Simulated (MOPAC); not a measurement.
# PM6-D3H4 run of BiCl3 (bismuth trichloride)

Aim: the adiabatic ionisation energy of BiCl3 (bismuth trichloride) at PM6-D3H4, from 2 runs. 

The calculation is run with MOPAC 23.2.5.

3 further runs of the same task are left out: 1 that didn't finish, 2 set aside as unsound or not needed.

**What was measured.**

CRC Handbook of Chemistry and Physics quotes, for the gas at 298.15 K: heat of formation -63.5 kcal/mol.

The results are compared with them further down.

### 1 Starting point

BiCl3: 4 atoms, total charge 0, spin state singlet. SMILES: `[Cl][Bi]([Cl])[Cl]`. All atoms were displaced at random from a relaxed shape. The run starts from this shape.

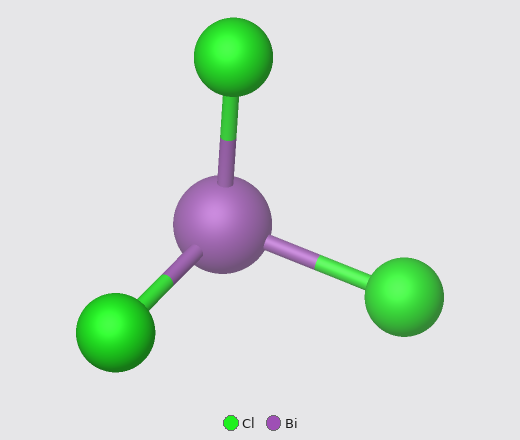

Viewed from a chosen angle; chlorine green, bismuth purple.

### 2 A geometry optimisation at PM6-D3H4

File bicl3.mop:

```
CYCLES=300 GRADIENTS MULLIK GNORM=0.05 DISP PM6-D3H4 AUX(PRECISION=6) T=10M THREADS=1
BiCl3

Cl     1.033615 +1     0.472084 +1     1.810502 +1
Bi    -0.795497 +1    -0.080532 +1     0.329852 +1
Cl     0.197766 +1    -2.024858 +1    -0.784844 +1
Cl    -0.384713 +1     1.554012 +1    -1.399217 +1
```

On the command line:

```
$ mopac bicl3.mop
```

bicl3.out (excerpt; [...] marks lines left out):

```text
MOPAC v23.2.5
PM6-D3H4 CALCULATION RESULTS
[...]
 *  GNORM      - EXIT WHEN GRADIENT NORM DROPS BELOW 0.050
[...]
           Empirical Formula: Cl3 Bi  =     4 atoms
      MOLECULAR POINT GROUP   :   C1
[...]
 CYCLE:     1 TIME:   0.016 TIME LEFT: 10.00M  GRAD.:    84.428 HEAT: -43.68096
[...]
 CYCLE:    14 TIME:   0.008 TIME LEFT: 10.00M  GRAD.:     0.041 HEAT: -50.60983
[...]
     SCF FIELD WAS ACHIEVED
[...]
                              SUM =        -50.60983 KCAL/MOL = FINAL HEAT OF FORMATION
          TOTAL ENERGY            =       -892.97107 EV
          ELECTRONIC ENERGY       =      -1911.35759 EV
          CORE-CORE REPULSION     =       1018.38652 EV
          COSMO AREA              =        148.01 SQUARE ANGSTROMS
          COSMO VOLUME            =        147.40 CUBIC ANGSTROMS
          GRADIENT NORM           =          0.04138          =       0.02069 PER ATOM
          IONIZATION POTENTIAL    =         10.876510 EV
          HOMO LUMO ENERGIES (EV) =        -10.877 -2.059
          NO. OF FILLED LEVELS    =         13
          MOLECULAR WEIGHT        =        315.3394         POINT GROUP:  C3v
[...]
                             CARTESIAN COORDINATES
   1   Cl        1.126342058     0.488157267     1.829685971
   2   Bi       -0.879302000    -0.096084843     0.360060820
   3   Cl        0.257988382    -2.058229201    -0.814799065
   4   Cl       -0.334194394     1.609070289    -1.461789138
           Empirical Formula: Cl3 Bi  =     4 atoms
      MOLECULAR POINT GROUP   :   C3v
[...]
              NET ATOMIC CHARGES AND DIPOLE CONTRIBUTIONS
  ATOM NO.   TYPE          CHARGE      No. of ELECS.   s-Pop       p-Pop       d-Pop
    1         Cl          -0.273342        7.2733     1.99461     5.27316     0.00558
    2         Bi           0.819967        4.1800     1.92433     2.25571
    3         Cl          -0.273324        7.2733     1.99461     5.27314     0.00558
    4         Cl          -0.273302        7.2733     1.99461     5.27312     0.00558
 DIPOLE           X         Y         Z       TOTAL
 POINT-CHG.    -4.842    -0.430     2.004     5.258
 HYBRID         0.785     0.070    -0.325     0.852
 SUM           -4.057    -0.360     1.680     4.406
[...]
 * JOB ENDED NORMALLY *
[...]
```

It took 0.1 s on 1 thread of Arm Neoverse N1, shared host.

The path in brief:

| step | energy from the first frame kept (eV) | largest force (eV/Å) |
| --- | --- | --- |
| 0 | 0.0000 | 2.5011 |
| 1 | -0.2532 | 0.9507 |
| 2 | -0.2859 | 0.3223 |
| 3 | -0.2899 | 0.1881 |
| 4 | -0.2927 | 0.1530 |
| 5 | -0.2976 | 0.1580 |
| 6 | -0.2997 | 0.1031 |
| 7 | -0.3003 | 0.0220 |
| 8 | -0.3004 | 0.0071 |
| 9 | -0.3004 | 0.0062 |
| 10 | -0.3004 | 0.0059 |
| 11 | -0.3005 | 0.0036 |
| 12 | -0.3005 | 0.0023 |
| 13 | -0.3005 | 0.0011 |

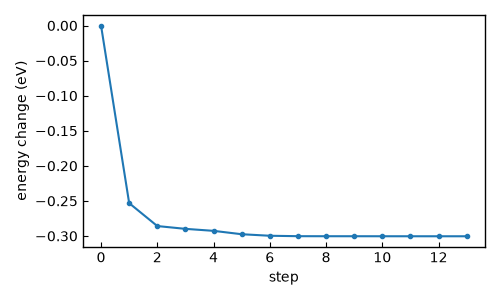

Energy along the run.

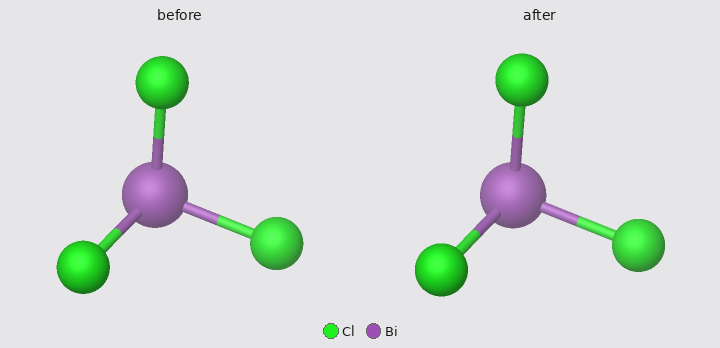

Before and after, at one scale.

After the run. Bond lengths: Cl1–Bi2 2.554 Å, Bi2–Cl3 2.554 Å, Bi2–Cl4 2.554 Å. Angles: Cl1–Bi2–Cl3 95.2°, Cl1–Bi2–Cl4 95.2°, Cl3–Bi2–Cl4 95.1°.

### 3 The doublet cation: a geometry optimisation at PM6-D3H4

File calc.mop:

```
CHARGE=1 DOUBLET CYCLES=300 DISP UHF GNORM=0.05 PM6-D3H4 AUX(PRECISION=9) THREADS=1
job BiCl3

Cl     1.126342 1     0.488157 1     1.829686 1
Bi    -0.879302 1    -0.096085 1     0.360061 1
Cl     0.257988 1    -2.058229 1    -0.814799 1
Cl    -0.334194 1     1.609070 1    -1.461789 1
```

On the command line:

```
$ mopac calc.mop
```

calc.out (excerpt; [...] marks lines left out):

```text
MOPAC v23.2.5
PM6-D3H4 CALCULATION RESULTS
[...]
 *  GNORM      - EXIT WHEN GRADIENT NORM DROPS BELOW 0.050
[...]
           Empirical Formula: Cl3 Bi  =     4 atoms
      MOLECULAR POINT GROUP   :   C3v
[...]
 CYCLE:     1 TIME:   0.023 TIME LEFT:  2.00D  GRAD.:    29.878 HEAT:  195.9942
[...]
 CYCLE:    19 TIME:   0.008 TIME LEFT:  2.00D  GRAD.:     0.019 HEAT:  192.5444
[...]
     SCF FIELD WAS ACHIEVED
[...]
                              SUM =        192.54441 KCAL/MOL = FINAL HEAT OF FORMATION
          TOTAL ENERGY            =       -882.42089 EV
          ELECTRONIC ENERGY       =      -1889.87469 EV
          CORE-CORE REPULSION     =       1007.45380 EV
          COSMO AREA              =        147.07 SQUARE ANGSTROMS
          COSMO VOLUME            =        143.15 CUBIC ANGSTROMS
          GRADIENT NORM           =          0.01897          =       0.00949 PER ATOM
          IONIZATION POTENTIAL    =         15.624674 EV
          ALPHA SOMO LUMO (EV)    =        -15.625 -7.133
          BETA  SOMO LUMO (EV)    =        -15.708 -9.970
          NO. OF ALPHA ELECTRONS  =         13
          NO. OF BETA  ELECTRONS  =         12
          MOLECULAR WEIGHT        =        315.3394         POINT GROUP:  C3v
[...]
                             CARTESIAN COORDINATES
   1   Cl        0.993503011     0.496855827     2.003458225
   2   Bi       -0.665678842    -0.077235090     0.271559506
   3   Cl        0.080978759    -2.180522101    -0.777767619
   4   Cl       -0.542996048     1.676899052    -1.457722061
           Empirical Formula: Cl3 Bi  =     4 atoms
      MOLECULAR POINT GROUP   :   C3v
[...]
              NET ATOMIC CHARGES AND DIPOLE CONTRIBUTIONS
  ATOM NO.   TYPE          CHARGE      No. of ELECS.   s-Pop       p-Pop       d-Pop
    1         Cl           0.010719        6.9893     1.99415     4.98801     0.00713
    2         Bi           0.967906        4.0321     1.82661     2.20549
    3         Cl           0.010695        6.9893     1.99415     4.98803     0.00712
    4         Cl           0.010680        6.9893     1.99415     4.98805     0.00712
 DIPOLE           X         Y         Z       TOTAL
 POINT-CHG.    -1.235    -0.110     0.512     1.342
 HYBRID         0.620     0.055    -0.256     0.673
 SUM           -0.616    -0.055     0.255     0.669
[...]
                    (S**2)  =    0.808187
[...]
 * JOB ENDED NORMALLY *
[...]
```

It took 0.18 s on 1 thread of Arm Neoverse N1, shared host.

The path in brief:

| step | energy from the first frame kept (eV) | largest force (eV/Å) |
| --- | --- | --- |
| 0 | 0.0000 | 1.0481 |
| 1 | -0.0380 | 0.6716 |
| 2 | -0.0553 | 0.4163 |
| 3 | -0.0761 | 0.2551 |
| 4 | -0.1052 | 0.3620 |
| 5 | -0.1369 | 0.3407 |
| 6 | -0.1473 | 0.0908 |
| 7 | -0.1491 | 0.0485 |
| 8 | -0.1493 | 0.0198 |
| 9 | -0.1494 | 0.0124 |
| 10 | -0.1494 | 0.0149 |
| 11 | -0.1495 | 0.0224 |
| 12 | -0.1495 | 0.0145 |
| 13 | -0.1496 | 0.0098 |
| 14 | -0.1496 | 0.0021 |
| 15 | -0.1496 | 0.0019 |
| 16 | -0.1496 | 0.0019 |
| 17 | -0.1496 | 0.0015 |
| 18 | -0.1496 | 0.0006 |

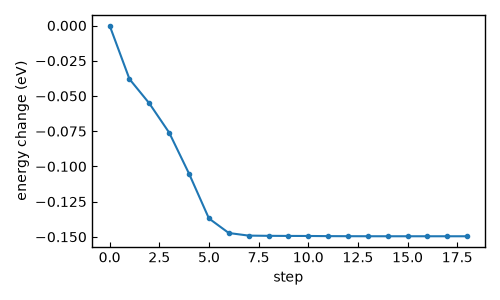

Energy along the run.

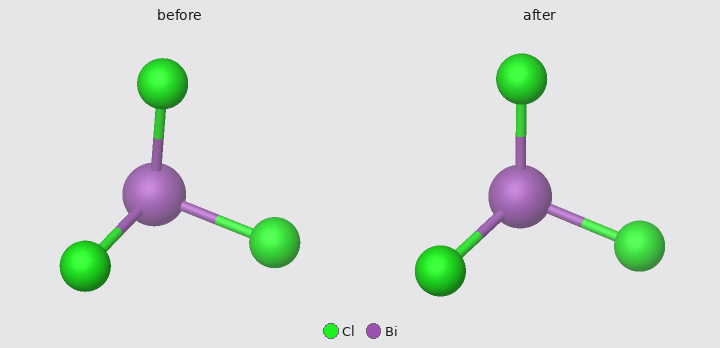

Before and after, at one scale.

After the run. Bond lengths: Cl1–Bi2 2.466 Å, Bi2–Cl3 2.466 Å, Bi2–Cl4 2.466 Å. Angles: Cl1–Bi2–Cl3 107.1°, Cl1–Bi2–Cl4 107.1°, Cl3–Bi2–Cl4 107.0°.

### 4 Results

At PM6-D3H4:

| quantity | value |
| --- | --- |
| run 1, PM6-D3H4: total energy at the end | -32.81608 Eh |
| run 1, PM6-D3H4: dipole moment | 4.41 D |
| run 1, PM6-D3H4: HOMO energy | -10.88 eV |
| run 1, PM6-D3H4: LUMO energy | -2.06 eV |
| run 1, PM6-D3H4: HOMO–LUMO gap | 8.82 eV |
| run 1, PM6-D3H4: dispersion energy | -1.15 kJ/mol |
| run 1, PM6-D3H4: heat of formation | -50.6 kcal/mol |
| doublet cation: total energy at the end | -32.42837 Eh |
| doublet cation: HOMO energy (over α and β) | -15.62 eV |
| doublet cation: LUMO energy (over α and β) | -9.97 eV |
| doublet cation: dispersion energy | -1.73 kJ/mol |
| doublet cation: heat of formation | 192.5 kcal/mol |
| doublet cation: ⟨S²⟩ | 0.808 |
| adiabatic ionisation energy (to the doublet cation, no zero-point term) | 10.544 eV |

**Reading.** The adiabatic ionisation energy (to the doublet cation, no zero-point term) is 10.54 eV (243 kcal/mol). The optimisation (run 1, PM6-D3H4) took 13 steps and changed the energy by -0.300 eV. Mulliken charges (run 1, PM6-D3H4) run from -0.25 on Cl1 to +0.74 on Bi2. The measured heat of formation at 298 K is -63.5 kcal/mol (CRC Handbook of Chemistry and Physics); the method is off by +12.9 kcal/mol. The optimisation (doublet cation) took 18 steps and changed the energy by -0.150 eV.
